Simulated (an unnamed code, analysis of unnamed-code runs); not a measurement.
# AlAs (F-43m):H_As (+1), local modes and isotope shifts

Which modes are local to H_As in AlAs (F-43m), and how do they shift with mass?

Main program and level: unnamed code; plane-wave PAW DFT, PBE; finite-displacement force constants among the atoms nearest to a defect, the others at rest; PAW set soft_1.

## 1. Starting point

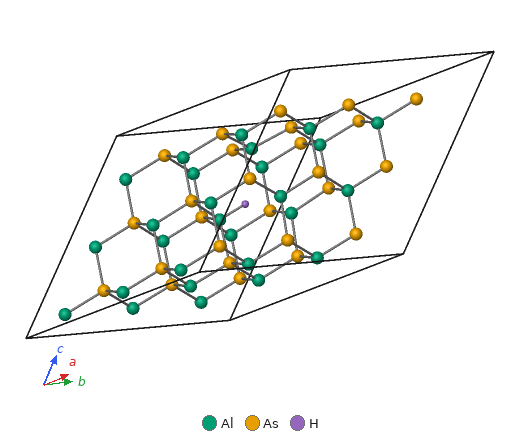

Start, viewed from a free direction; aluminium teal, arsenic orange, hydrogen purple.

The cell holds 54 atoms: 27 Al, 26 As and 1 H. Its edges and angles: a = 12.150 Å, b = 12.150 Å, c = 12.150 Å, α = 60.0°, β = 60.0°, γ = 60.0°. It derives from AlAs (space group F-43m). Nearest the centre at fractional (0.417, 0.417, 0.417): H28 at 0.94 Å, Al27 at 2.57 Å, Al33 at 2.63 Å, Al45 at 2.63 Å, Al29 at 2.63 Å, As32 at 4.03 Å, As44 at 4.03 Å, As16 at 4.03 Å. The cell carries charge +1.

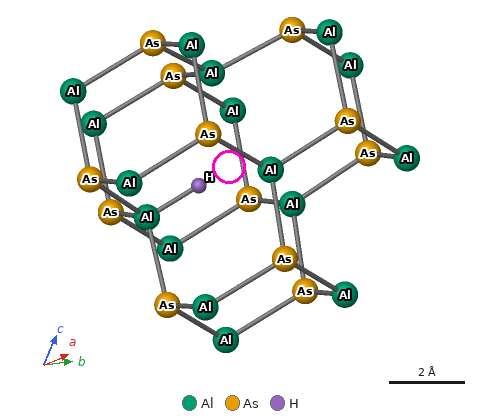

The atoms within 5 Å of the centre. A ring marks the centre wherever it is empty.

The cell's shortest repeat is 12.2 Å.

## 2. Vibrational modes, charge +1, moment 1

Displacing only the atoms next to the defect is far cheaper than the whole cell and serves for modes that stay there; each atom costs up to six self-consistent solves.

The 5 atoms nearest to the defect's light atom are displaced in turn, the others stay at rest.

Input file phon.qp1_M1/input.yaml:

```yaml
crystal:
  lattice:
    - [0.0, 8.59147359, 8.59147359]
    - [8.59147359, 0.0, 8.59147359]
    - [8.59147359, 8.59147359, 0.0]
  atoms:
    - { symbol: Al, position: [0.00011264734, 5.12357e-05, 0.00023244071] }
    - { symbol: As, position: [0.08330876906, 0.08323649817, 0.08343237021] }
    - { symbol: Al, position: [0.00081965598, 0.00074464983, 0.33275554901] }
    - { symbol: As, position: [0.0830306333, 0.08296887601, 0.41719758079] }
    - { symbol: Al, position: [0.0007014045, 0.00063321302, 0.66713461731] }
    - { symbol: As, position: [0.08366746978, 0.08359773102, 0.75059737487] }
    - { symbol: Al, position: [0.00080449362, 0.33257349732, 0.00093327569] }
    - { symbol: As, position: [0.08301803654, 0.41704103602, 0.08313360284] }
    - { symbol: Al, position: [0.00110136995, 0.33237059144, 0.33253270564] }
    - { symbol: As, position: [0.08086566493, 0.41686733956, 0.41705219177] }
    - { symbol: Al, position: [0.00073526435, 0.33246369651, 0.66637054393] }
    - { symbol: As, position: [0.08430169007, 0.41809594932, 0.74821110659] }
    - { symbol: Al, position: [0.00069750357, 0.66698076589, 0.00079194046] }
    - { symbol: As, position: [0.08366404891, 0.75042614842, 0.08377244535] }
    - { symbol: Al, position: [0.00074633963, 0.66619541374, 0.33263855722] }
    - { symbol: As, position: [0.08431779963, 0.74801384127, 0.41828449281] }
    - { symbol: Al, position: [0.00073894204, 0.66828749499, 0.66846810266] }
    - { symbol: As, position: [0.08391779428, 0.75107324648, 0.75122995651] }
    - { symbol: Al, position: [0.33264436152, 0.00073322868, 0.00094114664] }
    - { symbol: As, position: [0.41710806155, 0.08295745137, 0.08313665995] }
    - { symbol: Al, position: [0.33243336358, 0.00103548191, 0.33253278486] }
    - { symbol: As, position: [0.41692899339, 0.0808078799, 0.41705285482] }
    - { symbol: Al, position: [0.33253368027, 0.00067431357, 0.66637012396] }
    - { symbol: As, position: [0.41816877998, 0.08422227639, 0.74822738453] }
    - { symbol: Al, position: [0.33242430707, 0.33236003117, 0.00119034257] }
    - { symbol: As, position: [0.41695598953, 0.41689162798, 0.0808830962] }
    - { symbol: Al, position: [0.33033247062, 0.33026512645, 0.33033518746] }
    - { symbol: H, position: [0.38509465219, 0.3851316025, 0.38494782984] }
    - { symbol: Al, position: [0.33091662403, 0.33084121116, 0.68157692585] }
    - { symbol: As, position: [0.41965325148, 0.41958422404, 0.74999778963] }
    - { symbol: Al, position: [0.33253383779, 0.66619906072, 0.00084110942] }
    - { symbol: As, position: [0.41817542818, 0.74802265616, 0.08441713226] }
    - { symbol: Al, position: [0.33093685863, 0.68129348962, 0.33104462425] }
    - { symbol: As, position: [0.41964567946, 0.7498313207, 0.41973051402] }
    - { symbol: Al, position: [0.3326502382, 0.66945569438, 0.66960174377] }
    - { symbol: As, position: [0.41789618303, 0.75145126516, 0.75161945443] }
    - { symbol: Al, position: [0.66704802279, 0.00063016578, 0.00079292761] }
    - { symbol: As, position: [0.75048324987, 0.0835990787, 0.08377837871] }
    - { symbol: Al, position: [0.6662536536, 0.00069022416, 0.33264487607] }
    - { symbol: As, position: [0.74808934936, 0.08424711472, 0.4182900068] }
    - { symbol: Al, position: [0.66835881401, 0.00066252388, 0.66847324528] }
    - { symbol: As, position: [0.75114170722, 0.08384624475, 0.75123147247] }
    - { symbol: Al, position: [0.66626400966, 0.33246958255, 0.00084359807] }
    - { symbol: As, position: [0.74808731762, 0.41810730956, 0.08442252281] }
    - { symbol: Al, position: [0.68136207955, 0.33086695555, 0.33104968854] }
    - { symbol: As, position: [0.74990158143, 0.41958012321, 0.41972966242] }
    - { symbol: Al, position: [0.66952677436, 0.33257920541, 0.66960195856] }
    - { symbol: As, position: [0.75151413391, 0.4178308057, 0.75162441034] }
    - { symbol: Al, position: [0.66835748127, 0.66828952854, 0.00084697429] }
    - { symbol: As, position: [0.75114535278, 0.75107708033, 0.08400035526] }
    - { symbol: Al, position: [0.66951885901, 0.66945427787, 0.332733446] }
    - { symbol: As, position: [0.75152887735, 0.75147465759, 0.4179676284] }
    - { symbol: Al, position: [0.66772395739, 0.66766029644, 0.66780851154] }
    - { symbol: As, position: [0.75103224989, 0.75095674768, 0.75113579975] }
  host:
    repeats: [3, 3, 3]
    atoms:
      - { symbol: Al, position: [0.0, 0.0, 0.0] }
      - { symbol: As, position: [0.25, 0.25, 0.25] }
total_charge: 1
basis:
  ecutwfc: 420
  xc_grid: 2
hamiltonian:
  xc: pbe
  pseudopotentials: { kind: paw, paw: { folder: soft_1 } }
kpoints:
  mp_grid: { grid: [1, 1, 1] }
magnetization:
  spin_polarized: true
  initial_magnetization: 1
  spin_locking: { lock_magnetization: hard }
scf:
  occupations: { method: fermi_dirac, width: 0.01 }
  max_iter: 80
output: {}
checkpoint:
  read: "../qp1_M1.relax_smeared.run"
  write: "../phon.qp1_M1.run"
  compress: false
  write_wavefunctions: false
  write_every: 100000
phonons:
  supercell: [1, 1, 1]
  displaced_sites: [26, 27, 28, 32, 44]
```

On the command line:

```sh
$ dft run input.yaml --threads 4 --pin off --max-ram 7536MiB --backend cpu --events-out ev --progress --plain --runs-dir out
```

Numbers of over 12 decimals in the logs are rounded to 6 here.

What it wrote:

```text
[... repeated set-up lines and file paths are left out, and long positions are rounded to six places ...]
Engine: dft, aarch64-unknown-linux-gnu
Pseudopotentials: kind: paw
Pseudopotential: Al, paw, valence charge 3, recommended cutoff 420 eV (normal), soft_1/Al.paw
Pseudopotential: As, paw, valence charge 15, recommended cutoff 420 eV (normal), soft_1/As.paw
Pseudopotential: H, paw, valence charge 1, recommended cutoff 420 eV (normal), soft_1/H.paw
Functional definition: PBE
  parameter kappa = 0.804
  parameter beta = 0.066725
  exchange = pbe_x(kappa = kappa, mu = beta*pi^2/3)
  correlation = pbe_c(beta = beta)
Crystal: 54 atoms, lattice volume = 1268.332 Å³
Basis set: ecut = 420 eV, 24933 PW (Γ), exchange–correlation on 180×180×180 points (8 copies of the dense FFT grid, shifted against one another)
Bands: 290, of which v1, the nominal top of the filled ones, is band 236 counted from 1 (235 counted from 0)
Symmetry: 1 space group operations
k-points: 1
Non-local potential: Al, projectors of the file, l = 0: 2, l = 1: 2, l = 2: 1
Non-local potential: As, projectors of the file, l = 0: 2, l = 1: 2, l = 2: 3, l = 3: 1
Non-local potential: H, projectors of the file, l = 0: 2, l = 1: 1
PAW form: soft (Blöchl's): semilocal exchange-correlation on the pseudo side does not see the compensation charge
PAW one-centre angular grid: Al, 110 points (default); XC on 64 Gauss nodes
PAW one-centre angular grid: As, 590 points (default); XC on 64 Gauss nodes
PAW one-centre angular grid: H, 110 points (default); XC on 64 Gauss nodes
Initial density: read from a saved state, or passed on in memory by an earlier SCF of this step, an earlier step, the calling program or the single point that the run made first
Stability of the state it starts from, as read at its close in the collinear treatment: not read negative (Ritz values of 1 − χ₀K, real part plus size of imaginary part, from 1.0 to 1.2, by its mixing steps under no symmetry); [...]
Starting moments: Σ|m| = 1 μB on 54 of 54 sites; this step starts from the density that it was given
Initial wavefunctions: those read from a saved state, or passed on in memory by an earlier step or the calling program
Functional: x = pbe(κ = 0.804, μ = 0.219515), c = pbe(β = 0.066725)
iter 1 solved again at ethr=3.16e-12 eV; its pass at ethr=3.10e-3 eV (dr2=1.49e-8 eV) is discarded
SCF iter   1: F=—  HF=-140807.269270 eV  |F-HF|=—  |Δ(HF+E_count)|=         —  Δρ=5.36e-7 (↑5.24e-7 ↓5.36e-7)  dr2=1.49e-8  dr2_m=9.05e-11  M=1.000 μB ∫|m|=1.149 μB  β_m=0.30  ethr=3.16e-12  ⟨swp⟩=3.0  Hψ=1649  notcnv=0
preconditioner: auto → Resta (q_TF=auto, 2.313 Å⁻¹)  ε∞=4.8  [insulator: Δε(μ)=1.049 eV  Ē_g=7.814 eV  σ=0.010 eV  W_gap=1.00  n_scr=282 (ndim 8)  ℏωp=15.1 eV  f_vac=0.017  D(μ)=0.00/eV (n_scr^D=0)  ε∞_Penn≈4.8]
spin=Collinear: Resta preconditioning applied to the charge; magnetization (m = ρ↑ − ρ↓) channel mixes plain (no charge-response kernel on spin).
SCF iter   2: F=—  HF=-140807.269270 eV  |F-HF|=—  |Δ(HF+E_count)|=   7.31e-9  Δρ=4.18e-7 (↑4.06e-7 ↓4.18e-7)  dr2=9.65e-9  dr2_m=6.05e-11  M=1.000 μB ∫|m|=1.149 μB  β_m=0.65  ethr=3.16e-12  ⟨swp⟩=2.0  Hψ=919  notcnv=0
SCF iter   3: F=—  HF=-140807.269270 eV  |F-HF|=—  |Δ(HF+E_count)|=   1.53e-8  Δρ=1.35e-7 (↑1.28e-7 ↓1.35e-7)  dr2=1.32e-9  dr2_m=1.03e-11  M=1.000 μB ∫|m|=1.149 μB  β_m=0.68  ethr=2.05e-12  ⟨swp⟩=2.0  Hψ=791  notcnv=0
SCF iter   4: F=—  HF=-140807.269270 eV  |F-HF|=—  |Δ(HF+E_count)|=   2.07e-9  Δρ=4.51e-8 (↑4.51e-8 ↓4.51e-8)  dr2=1.08e-10  dr2_m=1.57e-12  M=1.000 μB ∫|m|=1.149 μB  β_m=0.84  ethr=1.00e-12  ⟨swp⟩=2.0  Hψ=960  notcnv=0
SCF iter   5: F=-140807.269270 eV  HF=-140807.269270 eV  |F-HF|=0.00e0  |Δ(HF+E_count)|=  1.16e-10  Δρ=1.02e-8 (↑1.02e-8 ↓9.52e-9)  dr2=6.12e-12  dr2_m=9.81e-14  M=1.000 μB ∫|m|=1.149 μB  ethr=1.00e-12  ⟨swp⟩=4.0  Hψ=1687  notcnv=0
[...]
SCF 27 converged in 3 iterations: F = -140807.269249 eV  dr2 = 4.71e-12
[...]
SCF 28 converged in 8 iterations: F = -140807.269245 eV  dr2 = 2.13e-12
[...]
SCF 29 converged in 4 iterations: F = -140807.269249 eV  dr2 = 6.60e-13
[...]
SCF 30 converged in 8 iterations: F = -140807.269247 eV  dr2 = 2.20e-12
[...]
SCF 31 converged in 4 iterations: F = -140807.269247 eV  dr2 = 7.50e-13
SCF converged after 5 iterations
Stability checked in part: among states of this total moment the steps that led to this state did not find it unstable. No probe was made; neither looks for a lower state of another moment (fixed_total_moment; see scf.lower_state_search)
Magnetization: 1.0000 μB (236.0000 up, 235.0000 down)
Absolute magnetization: 1.1551 μB (∫|ρ↑−ρ↓|, with the PAW one-centre terms)
Spin contamination: 0.0058 ħ² per cell (⟨S²⟩ above its minimum at these occupations)
Per-site moments (μB) at R_I (Å): [(0.000384779, 1.021346), (-0.000398509, 1.020304), (0.011688, 1.018485), [... 51 left out ...]
Free energy (F): -140807.269270 eV
Harris-Foulkes:  -140807.269270 eV  (|F-HF|=0.00e0)
Internal energy: -140807.269270 eV  (E = F + TS)
E sigma→0 (E₀):  -140807.269270 eV
Fermi energy:    6.549900 (↑ 6.868216, ↓ 6.147992) eV
--- Per-component energies (eV) ---
  E_band       = -7216.376531
  E_kinetic    = 3171.903575
  E_local      = -64278.043448  (includes V_loc(G=0)·N_el)
  E_nonlocal   = -9959.276929
  E_hartree    = 34787.790542
  E_xc         = -2845.870252
  E_vxc        = -2702.296514  (∫ρ·V_xc dr)
  E_paw        = -65029.471192  (= ΣΔE_a)
  E_vpaw       = -3024.243382  (= ΣTr[D̂ρ^β])
  E_aug_tail   = -0.001107  (compensation charges beyond the density's cutoff)
  E_ewald      = -36654.300460
  E_smearing   = -0.000000  (= −TS)
  E_closure    = 0.000000  (closes the sum)
  E_deformation_potential = 12.011792  (in the stress; not in F)
  Σ components = -140807.269270   (vs F -140807.269270, Δ=0.00e0)
--- Forces (eV/Å), atoms counted from 1 ---
  atom   1  Al    -0.00032890    -0.00042833     0.00011598
  atom   2  As     0.00016594    -0.00002592     0.00072535
  [... 9 atoms left out ...]
  atom  12  As     0.00068386     0.00045974     0.00043570
  [... 3 atoms left out ...]
  atom  16  As     0.00060192    -0.00029423     0.00016890
  [... 10 atoms left out ...]
  atom  27  Al     0.00353987     0.00222216     0.00187470
  atom  28  H     -0.00137045    -0.00084596    -0.00160690
  atom  29  Al    -0.00191921    -0.00179951    -0.00144347
  [... 2 atoms left out ...]
  atom  32  As    -0.00000339     0.00036537    -0.00061942
  atom  33  Al    -0.00087293    -0.00081875    -0.00016821
  [... 6 atoms left out ...]
  atom  40  As    -0.00049364     0.00027907    -0.00009901
  [... 3 atoms left out ...]
  atom  44  As     0.00002230     0.00010819    -0.00044522
  atom  45  Al    -0.00063277    -0.00080053    -0.00007596
  [... 9 atoms left out ...]
  max |Σ_I F_I| component: 7.09e-8 eV/Å
--- Band table (eV) ---
  k-point 0 ↑: bands = ["-28.7889", "-28.7887", "-28.7887", "-28.7884", [... 282 left out ...] "10.5959", "10.6525", "10.6526", "10.6586"]
  k-point 0 ↓: bands = ["-28.7894", "-28.7892", "-28.7891", "-28.7889", [... 282 left out ...] "10.6763", "10.6840", "10.6841", "10.7319"]
--- Phonons: 30 displaced members + reference (amplitude 0.0025 Å, Σ member SCF iterations 173) ---
  symmetry images taken by strict's conditions (phonons.symmetry_images: auto; settled by no image being taken that strict refuses)
  force constants formed among 5 of 54 sites (Al 26, H 27, Al 28, Al 32, Al 44); the other 49 at rest. The modes move the named sites alone.
  the frequencies, the zero-point energy and the sums are of the block with the acoustic sum rule laid on its rows. Row sums over every site: 1.4e-4 eV/Å² at the most
  transpose residual: 1.1e-4 eV/Å²
  largest component of a force at the reference: 3.5e-3 eV/Å on a named site, 1.3e-3 eV/Å on a site at rest
  frequencies among the named sites at Γ of the cell (cm⁻¹): 137.71 137.74 172.90 231.10 282.03 282.42 313.39 314.34 314.35 319.77 319.89 327.13 436.13 436.89 1662.32
  unstable modes among the named sites: 0
  frequencies as built, with no sum rule (cm⁻¹): 137.71 137.74 172.90 231.10 282.03 282.42 313.39 314.34 314.35 319.77 319.89 327.13 436.13 436.89 1662.33
  zero-point energy: 0.352618 eV/cell   skipped modes (ω ≤ 0): 0
  not written: the harmonic force-constant file, the file of eigenvectors (these modes' are written with the force constants), the density of states and the dispersion, which are of every site
```

The job ended after 6.7 min (4 threads of Arm Neoverse V2, shared host; peak memory 2.5 GiB).

The column dr2 measures how far the density is from self-consistency, as an energy; F and HF (Harris–Foulkes) agree once it is small.

Frequencies (cm⁻¹): 138, 138, 173, 231, 282, 282, 313, 314, 314, 320, 320, 327, 436, 437, 1662.

The highest modes, neighbours within 0.3 cm⁻¹ together, with the atoms that hold the largest share of the mass-weighted motion:

```
mode (cm⁻¹)  modes   mostly on  share
       1662      1         H28   0.97
        437      1         H28   0.86
        436      1         H28   0.85
        327      1  3 Al atoms   1.00
        320      2  3 Al atoms   0.99
        314      2  3 Al atoms   0.99
        313      1  3 Al atoms   1.00
        282      1        Al27   0.85
        282      1        Al27   0.85
        231      1        Al27   0.90
```

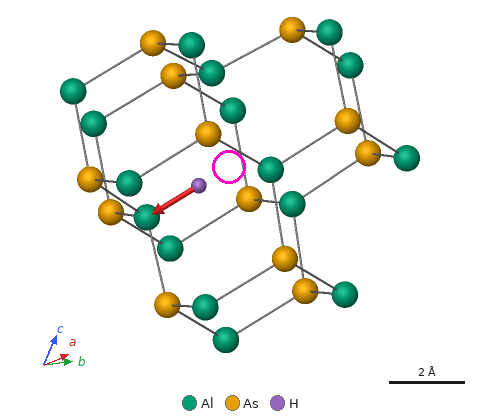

Displacements in the mode at 1662 cm⁻¹; arrows are exaggerated. A ring marks the centre wherever it is empty.

The same force constants with one atom's mass changed (harmonic; one of equivalent atoms and modes; a selection: the three modes with most weight on each atom were tried, and rows pass where the shift fits the atom's share). 0.113 u is the muon, whose zero-point motion makes the harmonic value poor.

```
atom  mass (u)  new mass (u)  mode (cm⁻¹)  with the new mass (cm⁻¹)  old over new
 H28     1.008         0.113         1662                      4888         0.340
 H28     1.008         2.014         1662                      1194         1.392
 H28     1.008         2.014          437                       347         1.260
 H28     1.008         2.014          436                       347         1.258
 H28     1.008         3.016         1662                       992         1.677
```

## 3. Outcome

```
atoms displaced      : 5
highest modes        : 1662, 437, 436, 327 cm⁻¹
highest mode lies on : H28, share 0.97
```

What this shows: The highest mode among the displaced atoms lies at 1662 cm⁻¹, with a share of 0.97 on H28. More than 3 % above the host's highest zone-centre mode (382 cm⁻¹, from a linear-response run of the host's unit cell, which may be at another functional or a lower cutoff, so it is good to some per cent) lie 1662 cm⁻¹ (H28), 437 cm⁻¹ (H28), 436 cm⁻¹ (H28). A mode above the host's spectrum can't spread into the crystal, and holding atoms can only lower the highest mode, so that one is local unless the host has higher modes off the zone centre. In the relaxed cell the nearest neighbours of H28 are Al27 at 1.63 Å, Al33 at 3.08 Å and Al45 at 3.09 Å. Deuterium moves the 1662 cm⁻¹ mode to 1194 cm⁻¹, a ratio of 1.392 against √2 = 1.414 for a hydrogen on a fixed wall. These values are harmonic: anharmonicity lowers a free stretch of hydrogen by some per cent, and for hydrogen in a short hydrogen bond or a bridge it is much larger. Limits: harmonic modes at zero temperature, the far atoms held, one cell of 54 atoms sampled at the zone centre, and PBE's own bond lengths, which move frequencies by a few per cent.

[Logs are printed without paths, hosts, clocks, repeated set-up lines and the standing remarks that a program may print on its own settings, such as how far it seeks lower states.]

[Hosts, paths, dates, database ids (printed as entryN), source tags and the programs' standing remarks are cut or masked in the printed files.]

[For some hosts the program warned that the k-mesh of the response run may be too coarse for force constants and the static dielectric constant; such warnings are not shown here.]
